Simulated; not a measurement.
**As_Na (+2) in a 64-atom cell of NaAsF6 (R-3)**

How does the lattice of NaAsF6 (R-3) respond to As_Na at charge +2, and which states lie at the filling edge? The model is a cell of 64 host atoms with 1 Na taken out and 1 As put in.

Program: an electronic-structure code. Level of theory: plane-wave PAW DFT, PBEsol; relaxation and single points of a defect supercell at fixed charge in a uniform background. Results are calculated unless marked as measured.

**1. The structure**

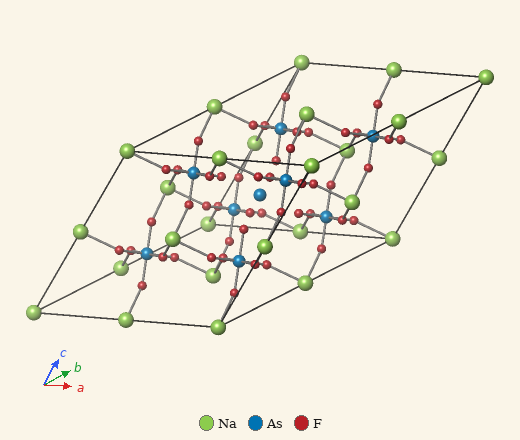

The starting structure, seen from a free direction (sodium green, arsenic blue, fluorine red). Bonds to atoms that aren't drawn are left out. Some periodic images of atoms are drawn too.

The cell holds 64 atoms: 7 Na, 9 As and 48 F. Its edges and angles: a = 11.316 Å, b = 11.316 Å, c = 11.316 Å, α = 56.8°, β = 56.8°, γ = 56.8°. It derives from NaAsF6 (space group R-3). Nearest the centre at fractional (0.250, 0.250, 0.750): As9 at 0.00 Å, F14 at 2.32 Å, F11 at 2.32 Å, F15 at 2.32 Å, F16 at 2.32 Å, F13 at 2.32 Å, F12 at 2.32 Å, F24 at 3.81 Å. The cell carries charge +2.

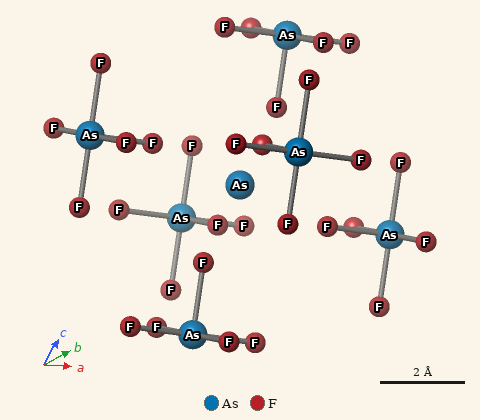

The atoms within 5 Å of the centre.

Known beforehand: the electronic dielectric constant, 1.84, and the static one, (3.75, 3.75, 3.97), from a response run on this crystal (DFPT, PBEsol) at that run's own cell.

The cell's shortest repeat is 10.8 Å.

**2. Relaxing the atoms, PBEsol**

Random displacements of about 0.05 Å break the site symmetry at the start, so that the relaxation can reach a distorted minimum if there is one. Forces are taken at one point at (¼, ¼, ¼). The cell holds 2 electrons fewer than the neutral one, with a uniform background that keeps it neutral on the whole.

The input, qp2.relax/input.yaml:

```yaml
crystal:
  lattice:
    - [5.38044056, 3.10639881, 9.45774258]
    - [-5.38044056, 3.10639881, 9.45774258]
    - [0.0, -6.21279762, 9.45774258]
  atoms:
    - { symbol: Na, position: [0.25, 0.25, 0.25] }
    - { symbol: As, position: [0.0, 0.0, 0.0] }
    - { symbol: F, position: [0.10462578, 0.447889, 0.34062263] }
    - { symbol: F, position: [0.447889, 0.34062263, 0.10462578] }
    - { symbol: F, position: [0.34062263, 0.10462578, 0.447889] }
    - { symbol: F, position: [0.39537422, 0.052111, 0.15937737] }
    - { symbol: F, position: [0.052111, 0.15937737, 0.39537422] }
    - { symbol: F, position: [0.15937737, 0.39537422, 0.052111] }
    - { symbol: As, position: [0.25, 0.25, 0.75] }
    - { symbol: As, position: [0.0, 0.0, 0.5] }
    - { symbol: F, position: [0.10462578, 0.447889, 0.84062263] }
    - { symbol: F, position: [0.447889, 0.34062263, 0.60462578] }
    - { symbol: F, position: [0.34062263, 0.10462578, 0.947889] }
    - { symbol: F, position: [0.39537422, 0.052111, 0.65937737] }
    - { symbol: F, position: [0.052111, 0.15937737, 0.89537422] }
    - { symbol: F, position: [0.15937737, 0.39537422, 0.552111] }
    - { symbol: Na, position: [0.25, 0.75, 0.25] }
    - { symbol: As, position: [0.0, 0.5, 0.0] }
    - { symbol: F, position: [0.10462578, 0.947889, 0.34062263] }
    - { symbol: F, position: [0.447889, 0.84062263, 0.10462578] }
    - { symbol: F, position: [0.34062263, 0.60462578, 0.447889] }
    - { symbol: F, position: [0.39537422, 0.552111, 0.15937737] }
    - { symbol: F, position: [0.052111, 0.65937737, 0.39537422] }
    - { symbol: F, position: [0.15937737, 0.89537422, 0.052111] }
    - { symbol: Na, position: [0.25, 0.75, 0.75] }
    - { symbol: As, position: [0.0, 0.5, 0.5] }
    - { symbol: F, position: [0.10462578, 0.947889, 0.84062263] }
    - { symbol: F, position: [0.447889, 0.84062263, 0.60462578] }
    - { symbol: F, position: [0.34062263, 0.60462578, 0.947889] }
    - { symbol: F, position: [0.39537422, 0.552111, 0.65937737] }
    - { symbol: F, position: [0.052111, 0.65937737, 0.89537422] }
    - { symbol: F, position: [0.15937737, 0.89537422, 0.552111] }
    - { symbol: Na, position: [0.75, 0.25, 0.25] }
    - { symbol: As, position: [0.5, 0.0, 0.0] }
    - { symbol: F, position: [0.60462578, 0.447889, 0.34062263] }
    - { symbol: F, position: [0.947889, 0.34062263, 0.10462578] }
    - { symbol: F, position: [0.84062263, 0.10462578, 0.447889] }
    - { symbol: F, position: [0.89537422, 0.052111, 0.15937737] }
    - { symbol: F, position: [0.552111, 0.15937737, 0.39537422] }
    - { symbol: F, position: [0.65937737, 0.39537422, 0.052111] }
    - { symbol: Na, position: [0.75, 0.25, 0.75] }
    - { symbol: As, position: [0.5, 0.0, 0.5] }
    - { symbol: F, position: [0.60462578, 0.447889, 0.84062263] }
    - { symbol: F, position: [0.947889, 0.34062263, 0.60462578] }
    - { symbol: F, position: [0.84062263, 0.10462578, 0.947889] }
    - { symbol: F, position: [0.89537422, 0.052111, 0.65937737] }
    - { symbol: F, position: [0.552111, 0.15937737, 0.89537422] }
    - { symbol: F, position: [0.65937737, 0.39537422, 0.552111] }
    - { symbol: Na, position: [0.75, 0.75, 0.25] }
    - { symbol: As, position: [0.5, 0.5, 0.0] }
    - { symbol: F, position: [0.60462578, 0.947889, 0.34062263] }
    - { symbol: F, position: [0.947889, 0.84062263, 0.10462578] }
    - { symbol: F, position: [0.84062263, 0.60462578, 0.447889] }
    - { symbol: F, position: [0.89537422, 0.552111, 0.15937737] }
    - { symbol: F, position: [0.552111, 0.65937737, 0.39537422] }
    - { symbol: F, position: [0.65937737, 0.89537422, 0.052111] }
    - { symbol: Na, position: [0.75, 0.75, 0.75] }
    - { symbol: As, position: [0.5, 0.5, 0.5] }
    - { symbol: F, position: [0.60462578, 0.947889, 0.84062263] }
    - { symbol: F, position: [0.947889, 0.84062263, 0.60462578] }
    - { symbol: F, position: [0.84062263, 0.60462578, 0.947889] }
    - { symbol: F, position: [0.89537422, 0.552111, 0.65937737] }
    - { symbol: F, position: [0.552111, 0.65937737, 0.89537422] }
    - { symbol: F, position: [0.65937737, 0.89537422, 0.552111] }
  host:
    repeats: [2, 2, 2]
    atoms:
      - { symbol: Na, position: [0.5, 0.5, 0.5] }
      - { symbol: As, position: [0.0, 0.0, 0.0] }
      # ... 6 more atoms of the perfect host
total_charge: 2
basis:
  ecutwfc: 420
  xc_grid: 2
hamiltonian:
  xc: pbesol
kpoints:
  mp_grid: { grid: [1, 1, 1], shift: [0.25, 0.25, 0.25] }
scf:
  occupations: { method: fixed }
  max_iter: 60
output:
  forces: true
  charged_corrections:
    epsilon: 1.84
    static_epsilon: [3.75, 3.75, 3.97]
    defect_position: [0.25, 0.25, 0.75]
relax:
  f_tol: 0.02
  max_steps: 80
  random_displacement: { amplitude: 0.05, seed: 6283 }
checkpoint:
  write: "../qp2.relax.run"
  compress: false
  write_wavefunctions: true
  write_every: 100000
```

On the command line:

```
> dft run input.yaml --threads 4 --pin off --max-ram 14131MiB --backend cpu --events-out ev --progress --plain --runs-dir out
```

Numbers of over 12 decimals in the logs are rounded to 6 here.

The log of the run:

```text
[... repeated set-up lines and file paths are left out, and long positions are rounded to six places ...]
Engine: dft, aarch64-unknown-linux-gnu
Pseudopotentials: kind: paw
Pseudopotential: Na, paw, valence charge 9, recommended cutoff 420 eV (normal), Na.paw
Pseudopotential: As, paw, valence charge 15, recommended cutoff 420 eV (normal), As.paw
Pseudopotential: F, paw, valence charge 7, recommended cutoff 420 eV (normal), F.paw
Functional definition: PBEsol
  exchange = pbesol_x
  correlation = pbesol_c
Crystal: 64 atoms, lattice volume = 948.449 Å³
Basis set: ecut = 420 eV, 18487 PW (Γ), exchange–correlation on 160×160×160 points (8 copies of the dense FFT grid, shifted against one another)
Bands: 330, of which v1, the nominal top of the filled ones, is band 266 counted from 1 (265 counted from 0)
Symmetry: 1 space group operations
k-points: 1
Non-local potential: Na, projectors of the file, l = 0: 3, l = 1: 2, l = 2: 1
Non-local potential: As, projectors of the file, l = 0: 2, l = 1: 2, l = 2: 3, l = 3: 1
Non-local potential: F, projectors of the file, l = 0: 2, l = 1: 2, l = 2: 1
PAW form: soft (Blöchl's): semilocal exchange-correlation on the pseudo side does not see the compensation charge
PAW frozen core: Na, regenerated for the run's functional, and the local potential with it (the file was generated under x = pbe(κ = 0.804, μ = 0.219515), c = pbe(β = 0.066725))
PAW frozen core: As, regenerated for the run's functional, and the local potential with it (the file was generated under x = pbe(κ = 0.804, μ = 0.219515), c = pbe(β = 0.066725))
PAW frozen core: F, regenerated for the run's functional, and the local potential with it (the file was generated under x = pbe(κ = 0.804, μ = 0.219515), c = pbe(β = 0.066725))
PAW one-centre angular grid: Na, 110 points (default); XC on 64 Gauss nodes
PAW one-centre angular grid: As, 590 points (default); XC on 64 Gauss nodes
PAW one-centre angular grid: F, 110 points (default); XC on 64 Gauss nodes
Initial density: superposition of atomic densities (neutral atoms scaled as one to the charged cell's electrons: chi_scale 0, normalization atom), corrected by the library's trained network
Initial wavefunctions: pseudopotential atomic-orbital guess
Functional: x = pbesol(κ = 0.804, μ = 0.123457), c = pbesol(β = 0.046)
SCF iter   1: F=—  HF=-92086.685892 eV  |F-HF|=—  |Δ(HF+E_count)|=         —  Δρ=9.90e-3  dr2=2.71e0  ethr=1.77e-3  ⟨swp⟩=4.0  Hψ=1220  notcnv=0  defer=54
preconditioner: auto → Resta (q_TF=auto, 2.478 Å⁻¹)  ε∞=2.7  [insulator: Δε(μ)=2.941 eV  Ē_g=19.052 eV  n_scr=258 (ndim 8)  ℏωp=24.9 eV  f_vac=0.318  ε∞_Penn≈2.7]
SCF iter   2: F=—  HF=-92085.848483 eV  |F-HF|=—  |Δ(HF+E_count)|=   8.37e-1  Δρ=4.71e-3  dr2=4.74e-1  ethr=5.09e-4  ⟨swp⟩=3.0  Hψ=619  notcnv=0  defer=62
SCF iter   3: F=—  HF=-92085.671472 eV  |F-HF|=—  |Δ(HF+E_count)|=   1.77e-1  Δρ=2.18e-3  dr2=3.20e-2  ethr=8.90e-5  ⟨swp⟩=3.0  Hψ=537  notcnv=0  defer=62
SCF iter   4: F=—  HF=-92085.662728 eV  |F-HF|=—  |Δ(HF+E_count)|=   8.74e-3  Δρ=8.22e-4  dr2=7.77e-3  ethr=6.01e-6  ⟨swp⟩=3.0  Hψ=618  notcnv=0  defer=62
SCF iter   5: F=—  HF=-92085.662058 eV  |F-HF|=—  |Δ(HF+E_count)|=   6.70e-4  Δρ=5.39e-4  dr2=2.20e-3  ethr=1.46e-6  ⟨swp⟩=2.0  Hψ=534  notcnv=0  defer=62
SCF iter   6: F=—  HF=-92085.661621 eV  |F-HF|=—  |Δ(HF+E_count)|=   4.37e-4  Δρ=1.48e-4  dr2=2.44e-4  ethr=4.13e-7  ⟨swp⟩=2.0  Hψ=534  notcnv=0  defer=62
SCF iter   7: F=—  HF=-92085.661673 eV  |F-HF|=—  |Δ(HF+E_count)|=   5.23e-5  Δρ=9.75e-5  dr2=7.08e-5  ethr=4.59e-8  ⟨swp⟩=2.0  Hψ=532  notcnv=0  defer=62
SCF iter   8: F=-92085.661669 eV  HF=-92085.661671 eV  |F-HF|=2.48e-6  |Δ(HF+E_count)|=   2.18e-6  Δρ=2.91e-5  dr2=8.75e-6  ethr=1.88e-9  ⟨swp⟩=3.0  Hψ=1125  notcnv=0
SCF 1 converged in 8 iterations: F = -92085.661669 eV  dr2 = 8.75e-6
  greatest PAW one-centre occupation: 1.000 electrons in one spin orbital (limit 2), on the As atom at site 33 (counted from 0), in its partial waves of l = 2
relax step   1: F+E_penalty+E_count = -92085.66166870 eV  Δ(F+E_penalty+E_count) = +0.000e0 eV  max|allowed force component| = 4.625e0 eV/Å  Δτ_max = 0.0000 Å  (8 SCF iters, dr2 threshold 1.00e-5 eV, accepted)
[... the SCF cycles and remarks between the steps are left out from here to the last step ...]
relax step   2: F+E_penalty+E_count = -92088.33432399 eV  Δ(F+E_penalty+E_count) = -2.673e0 eV  max|allowed force component| = 3.006e0 eV/Å  Δτ_max = 0.1899 Å  (7 SCF iters, dr2 threshold 1.00e-4 eV, accepted)
relax step   3: F+E_penalty+E_count = -92089.41148958 eV  Δ(F+E_penalty+E_count) = -1.077e0 eV  max|allowed force component| = 4.659e-1 eV/Å  Δτ_max = 0.1669 Å  (6 SCF iters, dr2 threshold 1.00e-4 eV, accepted)
relax step   4: F+E_penalty+E_count = -92089.44699927 eV  Δ(F+E_penalty+E_count) = -3.551e-2 eV  max|allowed force component| = 6.138e-1 eV/Å  Δτ_max = 0.2000 Å  (8 SCF iters, dr2 threshold 1.36e-5 eV, accepted)
relax step   5: F+E_penalty+E_count = -92089.47058255 eV  Δ(F+E_penalty+E_count) = -2.358e-2 eV  max|allowed force component| = 3.122e-1 eV/Å  Δτ_max = 0.2000 Å  (8 SCF iters, dr2 threshold 2.35e-5 eV, accepted)
relax step   6: F+E_penalty+E_count = -92089.55822257 eV  Δ(F+E_penalty+E_count) = -8.764e-2 eV  max|allowed force component| = 2.303e-1 eV/Å  Δτ_max = 0.2000 Å  (7 SCF iters, dr2 threshold 2.52e-5 eV, accepted)
relax step   7: F+E_penalty+E_count = -92089.56443755 eV  Δ(F+E_penalty+E_count) = -6.215e-3 eV  max|allowed force component| = 6.589e-1 eV/Å  Δτ_max = 0.2000 Å  (8 SCF iters, dr2 threshold 1.37e-5 eV, accepted)
relax step   8: F+E_penalty+E_count = -92089.61521885 eV  Δ(F+E_penalty+E_count) = -5.078e-2 eV  max|allowed force component| = 1.264e-1 eV/Å  Δτ_max = 0.1779 Å  (6 SCF iters, dr2 threshold 1.00e-4 eV, accepted)
relax step   9: F+E_penalty+E_count = -92089.60358704 eV  Δ(F+E_penalty+E_count) = +1.163e-2 eV  max|allowed force component| = 2.177e-1 eV/Å  Δτ_max = 0.2000 Å  (9 SCF iters, dr2 threshold 9.98e-7 eV, rejected (line search))
relax step  10: F+E_penalty+E_count = -92089.62790428 eV  Δ(F+E_penalty+E_count) = -1.269e-2 eV  max|allowed force component| = 1.387e-1 eV/Å  Δτ_max = 0.0924 Å  (10 SCF iters, accepted)
relax step  11: F+E_penalty+E_count = -92089.63329779 eV  Δ(F+E_penalty+E_count) = -5.394e-3 eV  max|allowed force component| = 1.044e-1 eV/Å  Δτ_max = 0.0975 Å  (8 SCF iters, dr2 threshold 1.20e-6 eV, accepted)
relax step  12: F+E_penalty+E_count = -92089.63749211 eV  Δ(F+E_penalty+E_count) = -4.194e-3 eV  max|allowed force component| = 6.293e-2 eV/Å  Δτ_max = 0.0691 Å  (7 SCF iters, dr2 threshold 6.18e-6 eV, accepted)
relax step  13: F+E_penalty+E_count = -92089.63957361 eV  Δ(F+E_penalty+E_count) = -2.081e-3 eV  max|allowed force component| = 5.978e-2 eV/Å  Δτ_max = 0.0518 Å  (7 SCF iters, dr2 threshold 1.44e-6 eV, accepted)
relax step  14: F+E_penalty+E_count = -92089.64252469 eV  Δ(F+E_penalty+E_count) = -2.951e-3 eV  max|allowed force component| = 1.841e-2 eV/Å  Δτ_max = 0.0542 Å  (7 SCF iters, dr2 threshold 1.30e-6 eV, accepted)
relax step  15: F+E_penalty+E_count = -92089.64252488 eV  Δ(F+E_penalty+E_count) = -1.943e-7 eV  max|allowed force component| = 1.842e-2 eV/Å  Δτ_max = 0.0000 Å  (3 SCF iters, accepted)
relax step  16: F+E_penalty+E_count = -92089.64307746 eV  Δ(F+E_penalty+E_count) = -5.526e-4 eV  max|allowed force component| = 3.263e-2 eV/Å  Δτ_max = 0.0481 Å  (8 SCF iters, accepted)
relax step  17: F+E_penalty+E_count = -92089.64351781 eV  Δ(F+E_penalty+E_count) = -4.404e-4 eV  max|allowed force component| = 1.951e-2 eV/Å  Δτ_max = 0.0073 Å  (6 SCF iters, dr2 threshold 1.07e-6 eV, accepted)
iter 1 solved again at ethr=3.31e-11 eV; its pass at ethr=3.10e-3 eV (dr2=1.76e-7 eV) is discarded
SCF iter   1: F=—  HF=-92089.643505 eV  |F-HF|=—  |Δ(HF+E_count)|=         —  Δρ=4.14e-6  dr2=1.76e-7  ethr=3.31e-11  ⟨swp⟩=1.0  Hψ=813  notcnv=0  defer=58
SCF iter   2: F=-92089.643518 eV  HF=-92089.643518 eV  |F-HF|=7.00e-9  |Δ(HF+E_count)|=   1.27e-5  Δρ=2.11e-6  dr2=6.83e-8  ethr=1.88e-11  ⟨swp⟩=2.0  Hψ=983  notcnv=0
SCF 18 converged in 2 iterations: F = -92089.643518 eV  dr2 = 6.83e-8
relax step  18: F+E_penalty+E_count = -92089.64351785 eV  Δ(F+E_penalty+E_count) = -4.034e-8 eV  max|allowed force component| = 1.954e-2 eV/Å  Δτ_max = 0.0000 Å  (2 SCF iters, accepted)
NSCF: frozen V_eff on 1 k-points
the band table was solved once a step of the walk had ended and its energy, with any forces and stress, was formed, with the checks that follow a solve (1308 applications of the Hamiltonian). They found nothing against the state; [...]
SCF converged after 2 iterations
Free energy (F): -92089.643518 eV
Harris-Foulkes:  -92089.643518 eV  (|F-HF|=7.00e-9)
Internal energy: -92089.643518 eV  (E = F + TS)
E sigma→0 (E₀):  -92089.643518 eV
Fermi energy:    -0.480793 eV
--- Per-component energies (eV) ---
  E_band       = -7657.433006
  E_kinetic    = 11634.799860
  E_local      = -69109.738840  (includes V_loc(G=0)·N_el)
  E_nonlocal   = -1594.512114
  E_hartree    = 29376.562709
  E_xc         = -4698.798249
  E_vxc        = -5863.004259  (∫ρ·V_xc dr)
  E_paw        = -27282.774314  (= ΣΔE_a)
  E_vpaw       = -1478.201333  (= ΣTr[D̂ρ^β])
  E_aug_tail   = 0.097421  (compensation charges beyond the density's cutoff)
  E_ewald      = -30426.397952
  E_core_change = 11.117961  (= ΣΔE_core)
  E_smearing   = -0.000000  (= −TS)
  E_closure    = 0.000000  (closes the sum)
  E_deformation_potential = 18.966365  (in the stress; not in F)
  Σ components = -92089.643518   (vs F -92089.643518, Δ=0.00e0)
--- Forces (eV/Å), atoms counted from 1 ---
  atom   1  Na    -0.00023418     0.00080471     0.00360930
  atom   2  As    -0.00497124    -0.01185218    -0.00218705
  [... 6 atoms left out ...]
  atom   9  As     0.00023017     0.01457182    -0.00311639
  [... 1 atom left out ...]
  atom  11  F      0.00767638    -0.00119861    -0.00299952
  atom  12  F      0.00086283    -0.00467309    -0.00188893
  atom  13  F     -0.00185852    -0.00355545    -0.00470495
  atom  14  F     -0.00719153    -0.00067220     0.00971617
  atom  15  F     -0.00334642     0.00519357     0.00299132
  atom  16  F      0.00261288    -0.00285317     0.00460885
  [... 19 atoms left out ...]
  atom  36  F      0.00690927    -0.01196495    -0.01480210
  [... 2 atoms left out ...]
  atom  39  F     -0.00020057    -0.00448564    -0.00222275
  [... 19 atoms left out ...]
  atom  59  F     -0.00060743    -0.00034426    -0.00017492
  [... 5 atoms left out ...]
  max |Σ_I F_I| component: 1.64e-4 eV/Å
--- Charged-cell corrections in eV (Makov–Payne, q = +2.000 e, ε = [3.750, 3.750, 3.970]) ---
  F (periodic)     = -92089.643518  (uncorrected; the corrections below are reported, never added to it)
  E_corr1          = +2.214471  (monopole, q²α_M/2ε̄L, of the cell on which ε is isotropic)
  F Makov-Payne    = -92087.429047  (F + E_corr1; no measured alignment; for a localised charge, not one spread in a band: unchecked)
  no potential alignment in this run, which stands beside a crystal: run the host's input off dft write-host-input, and read the two finished runs by dft place-levels (neither reads a slab, a wire or a sheet, whose cell leaves a vacuum)
--- Band table (eV) ---
  k-point 0: bands = ["-47.5052", "-47.1387", "-47.1186", "-47.1058", [... 322 left out ...] "13.5912", "13.6305", "13.6809", "13.7694"]
--- Relaxed structure (18 steps of the walk, 17 accepted, 0 SCFs on fresh bases) ---
  F+E_penalty+E_count = -92089.64351785 eV   max|allowed force component| = 1.954e-2 eV/Å
  atoms:
    - { symbol: Na, position: [0.248419, 0.258244, 0.233787] }
    - { symbol: As, position: [0.001695, -0.002254, -0.000932] }
    [... 6 atoms left out ...]
    - { symbol: As, position: [0.246204, 0.254905, 0.748052] }
    [... 1 atom left out ...]
    - { symbol: F, position: [0.101540, 0.480411, 0.817532] }
    - { symbol: F, position: [0.405984, 0.325382, 0.627539] }
    - { symbol: F, position: [0.339933, 0.114398, 0.927041] }
    - { symbol: F, position: [0.359386, 0.099228, 0.678601] }
    - { symbol: F, position: [0.041000, 0.169435, 0.886209] }
    - { symbol: F, position: [0.178361, 0.375569, 0.573089] }
    [... 19 atoms left out ...]
    - { symbol: F, position: [0.975524, 0.331045, 0.078808] }
    [... 2 atoms left out ...]
    - { symbol: F, position: [0.542763, 0.169424, 0.395618] }
    [... 19 atoms left out ...]
    - { symbol: F, position: [0.609152, 0.957861, 0.828447] }
    [... 5 atoms left out ...]
```

Run time: 3.2 min. Hardware: 4 threads of Arm Neoverse V2, shared host; peak memory 2.1 GiB.

(Part 1 of 2 ends here.)

[Logs are printed without paths, hosts, clocks, repeated set-up lines and the standing remarks that a program may print on its own settings, such as how far it seeks lower states.]

[Hosts, paths, dates, database ids (printed as entryN), source tags and the programs' standing remarks are cut or masked in the printed files.]

[A defect's name tells the site on which it was built; relaxed atoms can leave that site.]

[For some hosts the program warned that the k-mesh of the response run may be too coarse for force constants and the static dielectric constant; such warnings are not shown here.]
